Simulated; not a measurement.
# The substitutional impurity Hf_Si in SiC (F-43m) at charge +1, part 2 of 2

Wanted: the geometry of Hf_Si at charge +1 in SiC (F-43m), and the states that it brings. We take a cell of 54 host atoms with 1 Si taken out and 1 Hf put in.

Plane-wave PAW DFT, r2SCAN; relaxation and single points of a defect supercell at fixed charge in a uniform background.

So far: Set-up; Relaxing the atoms, r2SCAN.

**2. Relaxing the atoms, r2SCAN (continued)**

Level of this step: plane-wave PAW DFT, r2SCAN; relaxation of all atoms of a defect supercell at fixed charge in a uniform background; PAW set soft_1.

Relaxation path:

```
step  energy less that of the first step (eV)  largest force component (eV/Å)
   1                                   0.0000                          6.4661
   2                                  -4.0561                          1.5647
   3                                  -4.5453                          0.1298
   4                                  -4.5440                          0.1392
   5                                  -4.5518                          0.0495
   6                                  -4.5527                          0.0139
```

Relaxation step 4 was tried and not accepted.

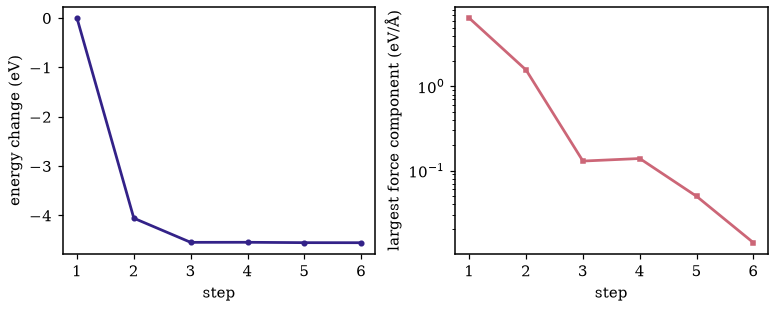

Energy and largest force along the relaxation.

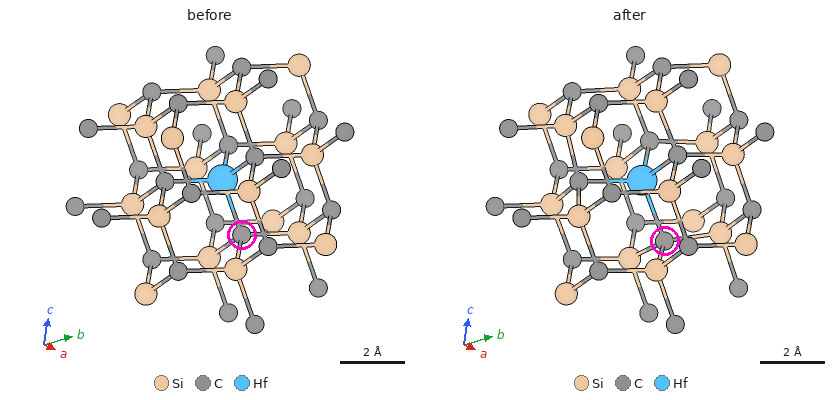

Before and after: the atoms that start within 5 Å of the centre. C34, which moves most, is ringed if it is among them.

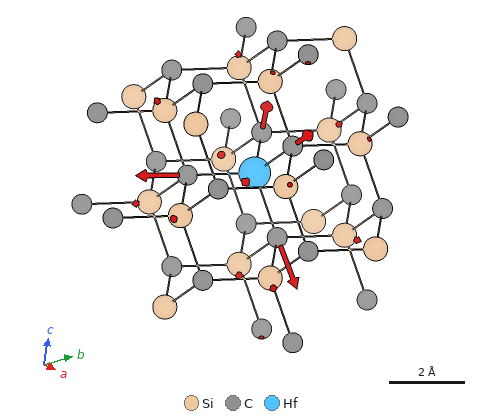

Displacements in the relaxation from the typed sites near the centre, exaggerated; the longest in the cell stands for 0.22 Å.

The atoms that moved most (Å, from the sites as typed, ahead of the random displacement):

```csv
atom,dx,dy,dz,length
C34,-0.124,-0.125,0.136,0.222
C30,-0.118,0.131,-0.121,0.214
C18,0.125,-0.114,-0.115,0.205
C36,0.080,0.080,0.080,0.139
Hf35,-0.035,-0.029,-0.024,0.052
Si33,-0.026,-0.028,0.006,0.039
Si21,0.009,-0.022,0.030,0.038
Si29,-0.024,0.007,-0.028,0.038
```

The largest force component ends at 0.0139 eV/Å, within the tolerance of 0.02 eV/Å. The energy fell by 4.55 eV, counted from the randomly displaced start.

Neighbours of Hf35 at the end:

```csv
atom,distance (Å)
C36,2.076
C18,2.082
C30,2.084
C34,2.085
Si33,3.074
Si29,3.076
Si17,3.079
Si51,3.109
Si47,3.111
Si21,3.114
Si5,3.118
Si25,3.120
Si13,3.122
Si53,3.134
Si23,3.138
Si31,3.142
```

**3. Single point on the relaxed structure**

This run also reports how far each state near the gap is spread, and the spin density at the nuclei.

File qp1_M1.point/input.yaml:

```yaml
crystal:
  checkpoint: "../qp1_M1.relax.run"
  host: checkpoint
total_charge: 1
basis:
  ecutwfc: 500
  xc_grid: 2
hamiltonian:
  xc: r2scan
  pseudopotentials: { kind: paw, paw: { folder: soft_1 } }
kpoints:
  mp_grid: { grid: [2, 2, 2], shift: [0.5, 0.5, 0.5] }
magnetization:
  spin_polarized: true
  initial_magnetization: 1
  spin_locking: { lock_magnetization: hard }
scf:
  occupations: { method: fixed }
  max_iter: 80
output:
  forces: true
  eigenvalues: true
  charged_corrections:
    epsilon: 7.06
    static_epsilon: 10.43
    defect_position: [0.333333, 0.666667, 0.666667]
  eigenstates: { localisation: true }
  populations: true
  efg: {}
  band_densities: [{ bands: [v1, v1] }, { bands: [c1, c1] }]
  write_density: true
  write_potential: true
  volumetric_format: npy
  elf: true
checkpoint:
  read: "../qp1_M1.relax.run"
  write: "../qp1_M1.point.run"
  compress: false
  write_wavefunctions: false
  write_every: 100000
```

Launch:

```console
dft run input.yaml --threads 4 --pin off --max-ram 7536MiB --backend cpu --events-out ev --progress --plain --runs-dir out
```

Numbers of over 12 decimals in the logs are rounded to 6 here.

Log:

```text
[...]
crystal.checkpoint: the structure is that of <dir>, a `relax` run, at its step 6: its result, under r2scan at a charge of 1 e; 54 atoms read, 0 with a starting moment; crystal.structure_sha256 for this input is
Hf: output.efg is read without spin–orbit coupling, which moves field gradients at and beside such atoms by some per cent and up to a factor of two; PAW files take it under magnetization.noncollinear and magnetization.spin_orbit
[...]
Crystal: 54 atoms, lattice volume = 558.142 Å³
Basis set: ecut = 500 eV, 14163 PW (Γ), exchange–correlation on 144×144×144 points (8 copies of the dense FFT grid, shifted against one another)
Bands: 173, of which v1, the nominal top of the filled ones, is band 119 counted from 1 (118 counted from 0)
Symmetry: 1 space group operations
[...]
k-points: 4 of 8 (time reversal used)
[...]
Stability of the state it starts from, as read at its close in the collinear treatment: not read, because the mixer in use, unlike msr1, does not test its closes by its own steps (another_mixer); its run was given moments
Starting moments: Σ|m| = 1 μB on 54 of 54 sites; this step starts from the density that it was given
[...]
SCF iter   1: F=—  HF=-39168.418854 eV  |F-HF|=—  |Δ(HF+E_count)|=         —  Δρ=4.06e-7 (↑4.02e-7 ↓4.06e-7)  dr2=1.82e-9  dr2_τ=1.42e-11  dr2_m=1.53e-12  M=1.000 μB ∫|m|=1.143 μB  β_m=1.20  ethr=2.42e-12  ⟨swp⟩=3.1  Hψ=3261  notcnv=0
[...]
SCF iter   2: F=-39168.418854 eV  HF=-39168.418854 eV  |F-HF|=6.69e-10  |Δ(HF+E_count)|=  5.17e-10  Δρ=2.97e-7 (↑2.97e-7 ↓2.96e-7)  dr2=9.59e-10  dr2_τ=7.52e-12  dr2_m=2.13e-13  M=1.000 μB ∫|m|=1.143 μB  ethr=1.00e-12  ⟨swp⟩=6.0  Hψ=5740  notcnv=0
SCF 1 converged in 2 iterations: F = -39168.418854 eV  dr2 = 9.59e-10
[...]
this state was not tested for a lower state beside it, because the mixer in use, unlike msr1, does not test its closes by its own steps (another_mixer; see scf.mixing.algorithm and scf.lower_state_search)
SCF converged after 2 iterations
Magnetization: 1.0000 μB (119.0000 up, 118.0000 down)
Absolute magnetization: 1.1452 μB (∫|ρ↑−ρ↓|, with the PAW one-centre terms)
[...]
Per-site moments (μB) at R_I (Å): [(0.00014471, 0.777415), (0.017242, 0.777415), (0.000327716, 0.777633), [... 51 left out ...]
Free energy (F): -39168.418854 eV
[...]
Internal energy: -39168.418854 eV  (E = F + TS)
E sigma→0 (E₀):  -39168.418854 eV
Fermi energy:    9.714972 (↑ 9.657993, ↓ 9.714972) eV
[...]
--- Forces (eV/Å), atoms counted from 1 ---
  atom   1  Si     0.00045033    -0.00447089     0.00384602
  atom   2  C      0.00282567     0.00404261     0.00064646
  [... 2 atoms left out ...]
  atom   5  Si    -0.00097761    -0.00052514     0.01346981
  [... 12 atoms left out ...]
  atom  18  C      0.00687737     0.00506480    -0.00273009
  [... 4 atoms left out ...]
  atom  23  Si    -0.00267597    -0.01207348     0.00926376
  [... 6 atoms left out ...]
  atom  30  C      0.00526145     0.00109323     0.00125338
  atom  31  Si    -0.00009129     0.00589976    -0.00760555
  [... 2 atoms left out ...]
  atom  34  C      0.00360713     0.00515432     0.00248171
  atom  35  Hf    -0.00141141    -0.00180118     0.00335234
  atom  36  C     -0.00741403    -0.00494962    -0.00732414
  [... 10 atoms left out ...]
  atom  47  Si     0.00148945    -0.00360665     0.00870115
  [... 5 atoms left out ...]
  atom  53  Si    -0.01398392    -0.00184711     0.00347577
  [... 1 atom left out ...]
  max |Σ_I F_I| component: 2.57e-3 eV/Å
--- PAW observables at the nuclei: V_zz in 10²¹ V/m², potentials from the cell's mean, atoms counted from 1 ---
  [... 8 lines on atoms farther from the defect left out ...]
  atom   5  Si V_zz =    -0.987932   η = 0.4590   by run symmetry: allowed
            electrostatic potential = -1362.075643 V   contact ρ = 12850.548539 e/Å³   contact ρ_s (e/Å³): all electrons -0.075319, valence -0.071824
  [... 24 lines on atoms farther from the defect left out ...]
  atom  18  C  V_zz =    -1.282500   η = 0.0612   by run symmetry: allowed
[...]
atom  23  Si V_zz =    -0.715850   η = 0.4120   by run symmetry: allowed
[...]
atom  30  C  V_zz =    -1.188744   η = 0.0569   by run symmetry: allowed
[...]
atom  31  Si V_zz =    -0.717276   η = 0.1747   by run symmetry: allowed
[...]
atom  34  C  V_zz =    -1.082191   η = 0.0493   by run symmetry: allowed
[...]
atom  35  Hf V_zz =    +0.162151   η = 0.5973   by run symmetry: allowed
[...]
atom  36  C  V_zz =    -1.851692   η = 0.0759   by run symmetry: allowed
[...]
atom  47  Si V_zz =    -1.011855   η = 0.5097   by run symmetry: allowed
[...]
atom  53  Si V_zz =    -0.711617   η = 0.5841   by run symmetry: allowed
[...]
--- Charged-cell corrections in eV (Makov–Payne, q = +1.000 e, ε = 7.060 of the electrons, 10.430 with the ions) ---
[...]
E_corr1          = +0.357746  (monopole, q²α_M/2εL)
  F Makov-Payne    = n/a  (the rows are of the electrons' constant alone; dft place-levels tells what screens the charge)
[...]
--- Band table (eV; the first three rows and the last of 8) ---
[...]
[... further k-points left out ...]
--- Löwdin populations: 54 sites ---
  site symbol       q [e]    m [muB]
     0     Si      2.9368    -0.0032
     1      C      4.9519     0.0276
  [... 2 atoms left out ...]
     4     Si      2.9324    -0.0046
  [... 12 atoms left out ...]
    17      C      4.9374     0.1001
  [... 4 atoms left out ...]
    22     Si      2.9306    -0.0010
  [... 6 atoms left out ...]
    29      C      4.9348     0.1114
    30     Si      2.9304    -0.0009
  [... 2 atoms left out ...]
    33      C      4.9320     0.1234
    34     Hf     24.9066     0.0806
    35      C      4.9586     0.0101
  [... 10 atoms left out ...]
    46     Si      2.9328    -0.0051
  [... 5 atoms left out ...]
    52     Si      2.9309    -0.0011
  [... 1 atom left out ...]
  spilling = 0.009043 (of n_electrons = 237.000000)
--- Band densities, each state counted as filled ---
  window                                       electrons  max residual (eV)  cut levels
  bands: [v1, v1]                    1.000000 + 1.000000             8.4e-6           1
  bands: [c1, c1]                    1.000000 + 1.000000             2.8e-5           0
```

Elapsed: 64 s, on 4 threads of Arm Neoverse V1, shared host; peak memory 2.9 GiB; 4.1 min of CPU time.

States next to the filling edge at the first k-point, on the run's own zero (eigenstates.tsv). The participation number counts the atoms that a state is spread over, of 54; bands count from 0.

```csv
spin,band,energy (eV),occupation,participation,largest share on,share
down,112,9.080,1.00,33.1,C28,0.08
down,113,9.105,1.00,32.8,C12,0.08
down,114,9.224,1.00,15.6,C36,0.20
down,115,9.437,1.00,18.7,C18,0.15
down,116,9.478,1.00,18.8,C34,0.16
down,117,9.715,1.00,38.9,C54,0.04
down,118,9.751,0.00,38.0,C34,0.05
down,119,12.644,0.00,45.6,Hf35,0.05
down,120,12.728,0.00,47.3,Hf35,0.05
down,121,12.730,0.00,47.4,Hf35,0.05
down,122,13.223,0.00,23.2,Hf35,0.16
up,113,9.014,1.00,31.0,C12,0.09
up,114,9.187,1.00,16.3,C36,0.19
up,115,9.296,1.00,22.7,C18,0.13
up,116,9.300,1.00,22.4,C34,0.13
up,117,9.657,1.00,37.9,C38,0.04
up,118,9.658,1.00,37.9,C38,0.04
up,119,12.629,0.00,45.2,Hf35,0.06
up,120,12.705,0.00,46.4,Hf35,0.06
up,121,12.712,0.00,46.7,Hf35,0.06
up,122,13.202,0.00,22.7,Hf35,0.17
up,123,13.210,0.00,22.3,Hf35,0.17
```

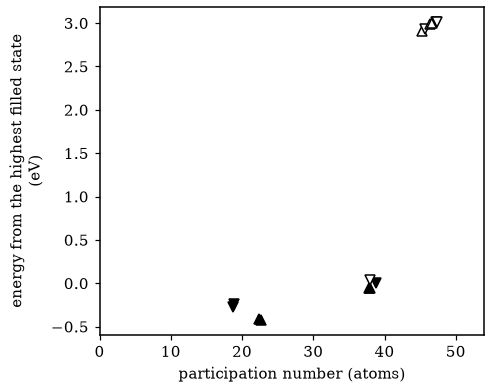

States next to the filling edge at the first k-point: energy against spread. Filled marks are occupied, open marks empty; triangles up and down are the spins.

Under r2SCAN at the first k-point of a 2×2×2 shifted mesh, the highest filled state is spin down, spread over 39 of 54 atoms, and the lowest empty one, 0.04 eV above it, is spin down, spread over 38 of 54 atoms.

Valence electrons by atom (Löwdin), nearest atoms first, with the excess over far atoms of the same element, which can also hold differences between inequivalent host sites (the log counts sites from 0):

```csv
atom,distance from the centre (Å),electrons,excess
Hf35,0.05,24.907,-
C36,2.03,4.959,0.009
C18,2.09,4.937,-0.012
C30,2.10,4.935,-0.015
C34,2.11,4.932,-0.017
Si53,3.10,2.931,-0.003
Si23,3.10,2.931,-0.003
Si31,3.10,2.930,-0.003
```

The largest moments in the atoms' spheres: C34 0.08, C30 0.07, C18 0.06, C20 0.05, C50 0.04, C42 0.04 μB.

Isotropic hyperfine couplings from the contact spin densities (Fermi contact term with core polarisation, no dipolar part), the largest:

```
atom  isotope  distance from the centre (Å)  contact spin density (e/Å³)  A (MHz)
Hf35    177Hf                          0.05                       -0.538    -14.5
Si37     29Si                          5.33                       -0.103     13.6
 C34      13C                          2.11                       0.0735     12.2
Si51     29Si                          3.12                      -0.0914     12.0
Si21     29Si                          3.12                      -0.0888     11.7
Si47     29Si                          3.11                      -0.0844     11.1
Si33     29Si                          3.12                      -0.0833     11.0
 C30      13C                          2.10                       0.0631     10.5
Si19     29Si                          5.33                      -0.0792     10.4
Si25     29Si                          3.12                      -0.0782     10.3
```

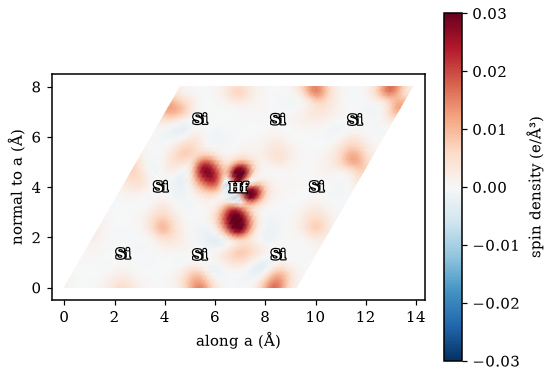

Spin density in the ac plane at fractional y = 0.667, through the centre, with atoms of Si and Hf within 0.45 Å of it.

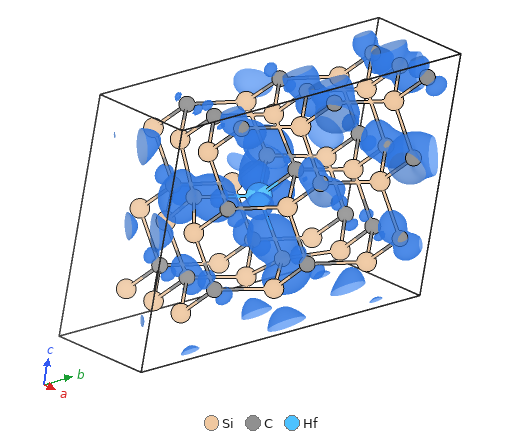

Surface of spin density = 0.0098 e/Å³, which holds about 50 % of the integral of its size.

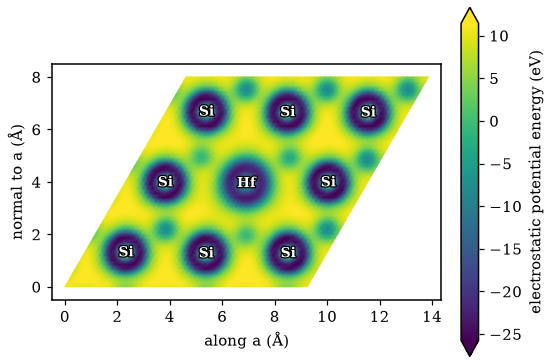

Electrostatic potential energy in the ac plane at fractional y = 0.667, through the centre, with atoms of Si and Hf within 0.45 Å of it. With pseudopotentials it is smooth inside the atoms' cores, unlike the true potential.

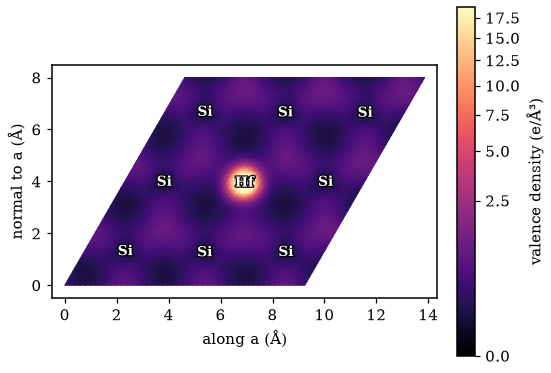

Valence density in the ac plane at fractional y = 0.667, through the centre, with atoms of Si and Hf within 0.45 Å of it. It is the smooth field of the valence electrons, not physical close to the nuclei. The colour scale is stretched toward low values.

From the caveats of place-levels on the r2SCAN run of this state at a 2×2×2 shifted mesh, each cut to its opening words:

- charge +1 (1 μB): it parts from the run at its places by a charge that spreads by about 2.1 Å along one vector (1.3 Å or more is wide), by its potential at epsilon 7.06, taken [...]
- charge +1 (1 μB): a band-filling correction moves a carrier to the host's band edge, which changes its energy by -0.231 eV
- charge +1 (1 μB): flagged: stability check not made

**4. Summary of results**

| Quantity | Value |
| --- | --- |
| charge | +1 |
| total moment | 1.00 μB, locked in the input |
| energy gained in the first finished relaxation of this state as set up | 4.55 eV, from the randomly displaced start |
| largest displacement from the ideal sites | 0.22 Å |
| neighbours of Hf35 | C 2.08, C 2.08, C 2.08, C 2.09, Si 3.07, Si 3.08, Si 3.08, Si 3.11, Si 3.11, Si 3.11, Si 3.12, Si 3.12, Si 3.12, Si 3.13 Å |
| move of Hf35 off its site | 0.05 Å |
| highest filled state at the first k-point | spin down, spread over 39 of 54 atoms |
| lowest empty state at the first k-point | 0.04 eV above it, spin down, spread over 38 of 54 atoms |
| largest moment in an atom's sphere | 0.08 μB on C34; 1 other comes within a tenth of that |

At charge +1 the cell relaxes by 4.55 eV from its start (a figure that depends in part on that start) in its first finished relaxation; after the last one (r2SCAN) atoms stand up to 0.22 Å from the ideal sites; at the first k-point the highest filled state is spread over 39 of 54 atoms and the lowest empty one lies 0.04 eV above it. place-levels (r2SCAN) holds charge +1 at 1 μB, and puts (+1/0) at -0.05 eV (with band filling) above the valence top, with a gap of 1.71 eV. The energy fell by 4.553 eV from the randomly displaced start; against the sites as typed, C34 ends farthest off, by 0.22 Å. Against a neutral run at the same places, place-levels reads the difference in charge as wide (2.07 Å where it is widest against the cell, wide from 1.31 Å); the carrier so read can be that of either run. Under r2SCAN at a 2×2×2 shifted mesh, the place-levels run that reads this state adds a band-filling term of -0.23 eV, which it does where it finds carriers beyond a band edge of the host. Under r2SCAN the spin or a carrier reads as spread out; as far as it is, those hyperfine couplings shrink as the cell grows and aren't those of a centre alone. Limits: r2SCAN makes the gap too small and tends to spread out bound carriers; spin–orbit coupling, which can matter with heavy atoms, is left out.

[Logs are printed without paths, hosts, clocks, repeated set-up lines and the standing remarks that a program may print on its own settings, such as how far it seeks lower states.]

[Hosts, paths, dates, database ids (printed as entryN), source tags and the programs' standing remarks are cut or masked in the printed files.]

[A defect's name tells the site on which it was built; relaxed atoms can leave that site.]

[For some hosts the program warned that the k-mesh of the response run may be too coarse for force constants and the static dielectric constant; such warnings are not shown here.]
